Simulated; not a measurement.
# Run report: Li2Pt, band-structure calculation

System: Li2Pt (3 atoms in the cell).
Method: DFT PBEsol, scalar-relativistic, plane waves, PAW, no spin polarisation.

The structure derives from an entry of the Crystallography Open Database. Figures and captions count atoms from 1; the log counts them from 0 in places.

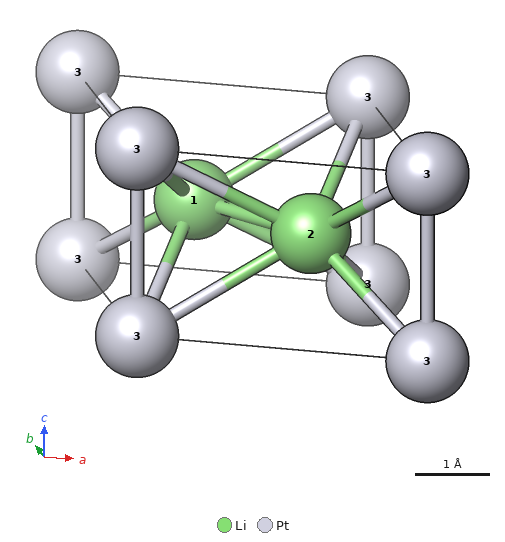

Fig. 1: The input geometry (ball-and-stick view of the cell of the calculation, seen slightly off an axis; atoms are numbered from 1 in the order of the input). Near neighbours in the crystal (not all of them lie inside the picture): Li has 5 Li at 2.41 to 2.63 Å and 6 Pt at 2.74 Å; Pt has 12 Li at 2.74 Å and 2 Pt at 2.63 Å.

**Input file**
```yaml
crystal:
  lattice:
    - [4.1678871906, 0.0, 0.0]
    - [-2.0839435953, 3.6094961871, 0.0]
    - [0.0, 0.0, 2.6331380518]
  atoms:
    - { symbol: Li, position: [0.3333333333, 0.6666666667, 0.5] }
    - { symbol: Li, position: [0.6666666667, 0.3333333333, 0.5] }
    - { symbol: Pt, position: [0.0, 0.0, 0.0] }
basis:
  ecutwfc: 420
kpoints:
  mp_grid: { grid: [12, 12, 16] }
  band_path:
    path:
      - [[0.0, 0.0, 0.0], [0.5, 0.0, 0.0], [0.33333333, 0.33333333, 0.0], [0.0, 0.0, 0.0], [0.0, 0.0, 0.5], [0.5, 0.0, 0.5], [0.33333333, 0.33333333, 0.5], [0.0, 0.0, 0.5]]
      - [[0.5, 0.0, 0.5], [0.5, 0.0, 0.0]]
      - [[0.33333333, 0.33333333, 0.5], [0.33333333, 0.33333333, 0.0]]
    npoints: 14
hamiltonian:
  xc: pbesol
scf:
  occupations: { method: gaussian, width: 0.1 }
  n_extra_bands: 7
output:
  forces: true
  stress: true
  eigenvalues: true
  populations: true
  dos: { projected: true, de: 0.02, nscf_kmesh: { grid: [18, 18, 24] } }
  bader: true
  write_density: true
  write_potential: true
  elf: true
  volumetric_format: npy
```

Launched with:
```bash
dft run input.yaml --threads 1 --pin off --max-ram 2560MiB --backend cpu --events-out ev --progress --plain --runs-dir out
```

**Log**
```
scf.n_extra_bands = 7 over 12 filled bands (N_el = 24.0): the run solves 19 bands
Engine: dft, x86_64-unknown-linux-gnu
Pseudopotentials: kind: paw
Pseudopotential: Li, paw, valence charge 3, recommended cutoff 420 eV (normal), Li.paw
Pseudopotential: Pt, paw, valence charge 18, recommended cutoff 420 eV (normal), Pt.paw
Functional definition: PBEsol
  exchange = pbesol_x
  correlation = pbesol_c
Crystal: 3 atoms, lattice volume = 39.613 Å³
Basis set: ecut = 420 eV, 771 PW (Γ), exchange–correlation on 60×60×36 points (8 copies of the dense FFT grid, shifted against one another)
Bands: 19, of which v1, the nominal top of the filled ones, is band 12 counted from 1 (11 counted from 0)
Symmetry: 24 space group operations
Space group: P6/mmm (ITA 191), of the structure as read, at distance tolerance 3.4e-5 Å
k-points: 171 of 2304
Non-local potential: Li, projectors of the file, l = 0: 3, l = 1: 2, l = 2: 1
Non-local potential: Pt, projectors of the file, l = 0: 3, l = 1: 2, l = 2: 2, l = 3: 1
PAW form: soft (Blöchl's): semilocal exchange-correlation on the pseudo side does not see the compensation charge
PAW frozen core: Pt, regenerated for the run's functional, and the local potential with it (the file was generated under x = pbe(κ = 0.804, μ = 0.2195149727645171), c = pbe(β = 0.06672455060314922))
PAW one-centre angular grid: Li, 110 points (default); XC on 64 Gauss nodes
PAW one-centre angular grid: Pt, 590 points (default); XC on 64 Gauss nodes
Initial density: superposition of atomic densities (neutral atoms: chi_scale 0, normalization atom), corrected by the library's trained network
Initial wavefunctions: pseudopotential atomic-orbital guess
Functional: x = pbesol(κ = 0.804, μ = 0.12345679012345678), c = pbesol(β = 0.046)
SCF iter   1: F=—  HF=-12791.273142 eV  |F-HF|=—  |Δ(HF+E_count)|=         —  Δρ=3.05e-3  dr2=2.23e-3  ethr=1.77e-3  ⟨swp⟩=4.9  Hψ=13738  notcnv=0  defer=121
preconditioner: auto → none  [metal: Δε(μ)=0.017 eV  Ē_g=10.741 eV  σ=0.100 eV  W_gap=0.09  n_scr=8 (ndim 8)  ℏωp=20.4 eV  f_vac=0.000  D(μ)=0.55/eV (n_scr^D=0)  sad-step TF]
SCF iter   2: F=—  HF=-12791.272316 eV  |F-HF|=—  |Δ(HF+E_count)|=   8.26e-4  Δρ=1.57e-3  dr2=7.37e-4  ethr=9.28e-6  ⟨swp⟩=2.1  Hψ=5727  notcnv=0  defer=161
SCF iter   3: F=—  HF=-12791.271847 eV  |F-HF|=—  |Δ(HF+E_count)|=   4.69e-4  Δρ=1.67e-4  dr2=1.12e-5  ethr=3.07e-6  ⟨swp⟩=2.4  Hψ=4667  notcnv=0  defer=161
SCF iter   4: F=—  HF=-12791.271846 eV  |F-HF|=—  |Δ(HF+E_count)|=   1.89e-6  Δρ=3.73e-5  dr2=4.00e-7  ethr=4.67e-8  ⟨swp⟩=2.6  Hψ=4798  notcnv=0  defer=161
iter 5 did not close the SCF: its close was put off for the readings that it lacked (scf_convergence_deferred on its scf_iter line)
SCF iter   5: F=-12791.271845 eV  HF=-12791.271845 eV  |F-HF|=1.38e-8  |Δ(HF+E_count)|=   1.17e-7  Δρ=8.32e-6  dr2=2.59e-8  ethr=1.67e-9  ⟨swp⟩=2.0  Hψ=4860  notcnv=0  defer=161
SCF iter   6: F=-12791.271845 eV  HF=-12791.271845 eV  |F-HF|=9.15e-10  |Δ(HF+E_count)|=   1.82e-9  Δρ=1.71e-6  dr2=1.43e-9  ethr=1.08e-10  ⟨swp⟩=7.9  Hψ=17055  notcnv=0
SCF 1 converged in 6 iterations: F = -12791.271845 eV  dr2 = 1.43e-9
  greatest PAW one-centre occupation: 1.000 electrons in one spin orbital (limit 2), on the Pt atom at site 2 (counted from 0), in its partial waves of l = 0
NSCF: frozen V_eff on 129 k-points
NSCF: frozen V_eff on 481 k-points
SCF converged after 6 iterations
Free energy (F): -12791.271845 eV
Harris-Foulkes:  -12791.271845 eV  (|F-HF|=9.15e-10)
Internal energy: -12791.268978 eV  (E = F + TS)
E sigma→0 (E₀):  -12791.270412 eV
Entropy (-TS):   -0.002867 eV (-0.956 meV/atom)
Fermi energy:    10.324600 eV
--- Per-component energies (eV) ---
  E_band       = -475.140803
  E_kinetic    = 685.672668
  E_local      = -2650.599562  (includes V_loc(G=0)·N_el)
  E_nonlocal   = 137.245971
  E_hartree    = 1000.056937
  E_xc         = -282.492368
  E_vxc        = -331.132259  (∫ρ·V_xc dr)
  E_paw        = -9356.428499  (= ΣΔE_a)
  E_vpaw       = -316.443819  (= ΣTr[D̂ρ^β])
  E_aug_tail   = 0.000184  (compensation charges beyond the density's cutoff)
  E_ewald      = -2325.011289
  E_core_change = 0.286981  (= ΣΔE_core)
  E_smearing   = -0.002867  (= −TS)
  E_closure    = 0.000000  (closes the sum)
  Σ components = -12791.271845   (vs F -12791.271845, Δ=0.00e0)
--- Forces (eV/Å), atoms counted from 1 ---
  atom   1  Li     0.00000000     0.00000000     0.00000000
  atom   2  Li     0.00000000    -0.00000000     0.00000000
  atom   3  Pt     0.00000000    -0.00000000     0.00000000
  max |Σ_I F_I| component: 6.94e-18 eV/Å
--- Stress (GPa, compression-positive) ---
       -0.017903       0.000000       0.000000
        0.000000      -0.017903       0.000000
        0.000000       0.000000       0.004599
  P = ⅓ Tr σ = -0.0104 GPa (-0.104 kbar)
--- Band table (eV; the first three rows and the last of 171) ---
  k-point 0: bands = ["-87.5124", "-41.6592", "-41.6592", "-41.5930", "-34.7584", "-34.6411", "3.4815", "5.7304", "6.8773", "6.8773", "9.6565", "9.6565", "14.0874", "14.0874", "16.7404", "16.7404", "19.4288", "20.4725", "22.3418"]
  k-point 1: bands = ["-87.5115", "-41.6576", "-41.6576", "-41.6099", "-34.7570", "-34.6400", "3.6120", "5.8071", "6.9170", "6.9170", "9.4314", "9.4314", "14.3667", "14.3667", "16.7507", "16.7507", "19.3495", "20.3546", "21.8437"]
  k-point 2: bands = ["-87.5090", "-41.6580", "-41.6530", "-41.6530", "-34.7529", "-34.6368", "3.9782", "6.0509", "7.0322", "7.0322", "8.8932", "8.8932", "15.0722", "15.0722", "16.7787", "16.7787", "19.1299", "19.6936", "21.1831"]
  k-point 170: bands = ["-87.4888", "-42.0270", "-41.6177", "-41.6177", "-34.6667", "-34.6667", "6.0302", "6.0302", "8.0112", "8.0112", "8.9678", "11.4332", "12.6059", "12.6059", "15.5758", "18.0801", "18.0801", "21.6989", "24.6569"]
--- Löwdin populations: 3 sites ---
  site symbol       q [e]
     0     Li      2.5778
     1     Li      2.5778
     2     Pt     18.5850
  spilling = 0.010808 (of n_electrons = 24.000000)
--- Bader charges: 3 sites ---
  site symbol  charge [e]  shift [e]
     0     Li      0.8283     0.0007
     1     Li      0.8283     0.0007
     2     Pt     -1.6565     0.0013
  estimated error of the sums over rays = 7.0e-5 e
```

**File bader_charges.tsv**
```
# site	symbol	x_ang	y_ang	z_ang	partial_charge_e	electrons	volume_ang3	relative_density_drop	shared_charge_e	partial_wave_shift_e
# quadrature_error_electrons = 7.0e-5
0	Li	0.0000	2.4063	1.3166	0.82827	2.17173	3.46	-	0.82827	0.00067
1	Li	2.0839	1.2032	1.3166	0.82826	2.17174	3.46	-	0.82826	0.00067
2	Pt	0.0000	0.0000	0.0000	-1.65653	79.65653	32.69	-	-1.65653	0.00134
```

**File populations.tsv**
```
# site	symbol	l	j	q
# orbitals = lowdin
# n_electrons = 24.000000
# spilling = 0.010808
0	Li	0_1S	-	1.953141
0	Li	0_2S	-	0.624680
1	Li	0_1S	-	1.953141
1	Li	0_2S	-	0.624680
2	Pt	0_5S	-	1.973473
2	Pt	0_6S	-	1.242865
2	Pt	1_5P	-	5.993420
2	Pt	2_5D	-	9.375211
```

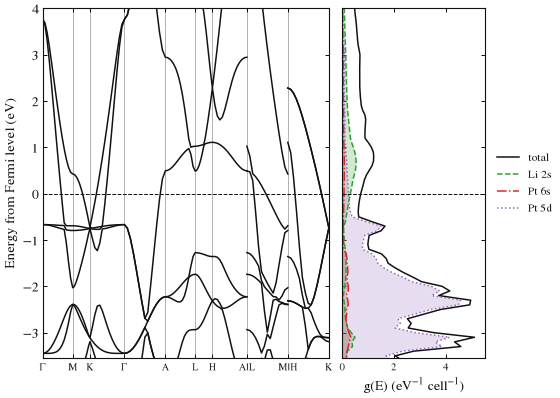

Fig. 2: Band structure along Γ–M–K–Γ–A–L–H–A|L–M|H–K and density of states (projected on Löwdin-orthogonalised atomic shells), with energies from the Fermi level. Bands cross the Fermi level: a metal at this level of theory.

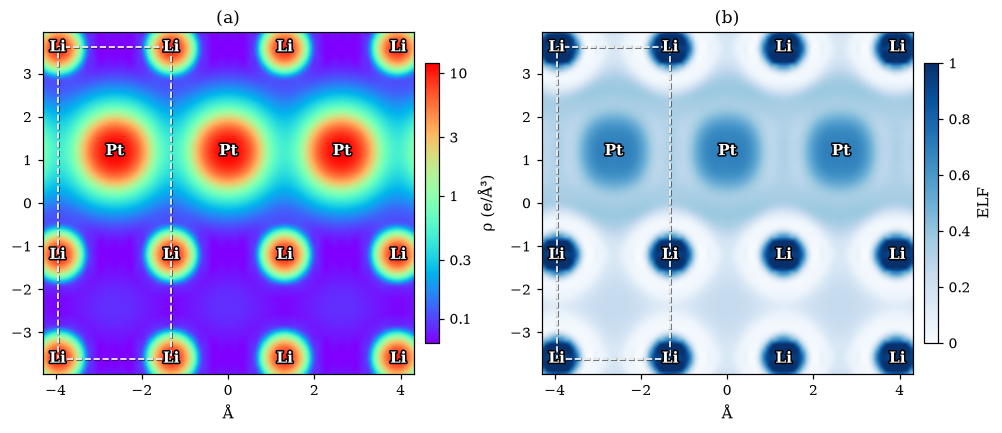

Fig. 3: (a) valence pseudo-density; (b) ELF on the (110) plane of the conventional cell. The section cuts through Li and Pt sites. Li–Li (2.41 Å): ρ at the midpoint is about 0.07 e/Å³; the ELF is about 0.10 at the midpoint (no localised pair between them). Pt–Pt (2.63 Å): the density is about 0.49 e/Å³ at the midpoint; the ELF is about 0.30 at the midpoint; no shared electron pair. Li–Pt (2.74 Å): ρ at the midpoint is about 0.24 e/Å³; the ELF is about 0.35 at the midpoint, which marks ionic bonding with no shared pair. Li–Li (2.63 Å): ρ is about 0.06 e/Å³ halfway; the ELF is about 0.15 at the midpoint (no localised pair between them). Away from the nuclei the density in this plane falls to 0.06 e/Å³ at its lowest. The strong features right at Li and Pt lie inside the PAW spheres (semicore, d or f shells) and say nothing about bonding. In a PAW calculation such maps are meaningful between the atoms, not at the nuclei.

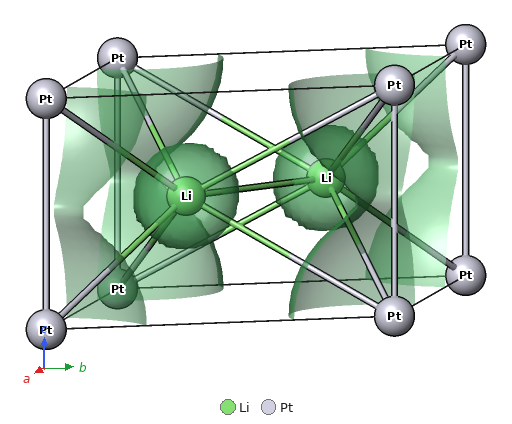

Fig. 4: Isosurface of the valence charge density (pseudo) at 0.4 e/Å³ (green), seen slightly off an axis. Sticks mark near contacts. The outline is the cell set on symmetry axes. At this value the density is joined into chains; it holds about 80 % of the electrons treated as valence (semicore included). It is pinched off along the Li–Li (2.41 Å), Li–Pt (2.74 Å) and Li–Li (2.63 Å) contacts. On the grid the lowest density along these lines, outside the cores, is 0.07 e/Å³ (Li–Li, 2.41 Å), 0.49 e/Å³ (Pt–Pt, 2.63 Å), 0.12 e/Å³ (Li–Pt, 2.74 Å) and 0.06 e/Å³ (Li–Li, 2.63 Å).

**Summary**

| quantity | value |
| --- | --- |
| outcome | converged |
| space group (tolerance 0.01 Å) | P6/mmm (191) |
| electrons treated | 24 |
| free energy | −12791.2718 eV |
| Fermi energy | 10.325 eV |
| gap on the k-point mesh | none (metallic) |
| pressure | −0.01 GPa |
| largest force (length of the vector) | under 0.001 eV/Å |
| hardware | 1 thread of Intel Xeon @ 2.50GHz (Skylake/Cascade Lake), 32 GiB of memory available, shared host |
| wall time | 51 s |
| peak memory | 0.53 GiB |

**Remarks**

Spin–orbit coupling is left out, which matters for Pt.
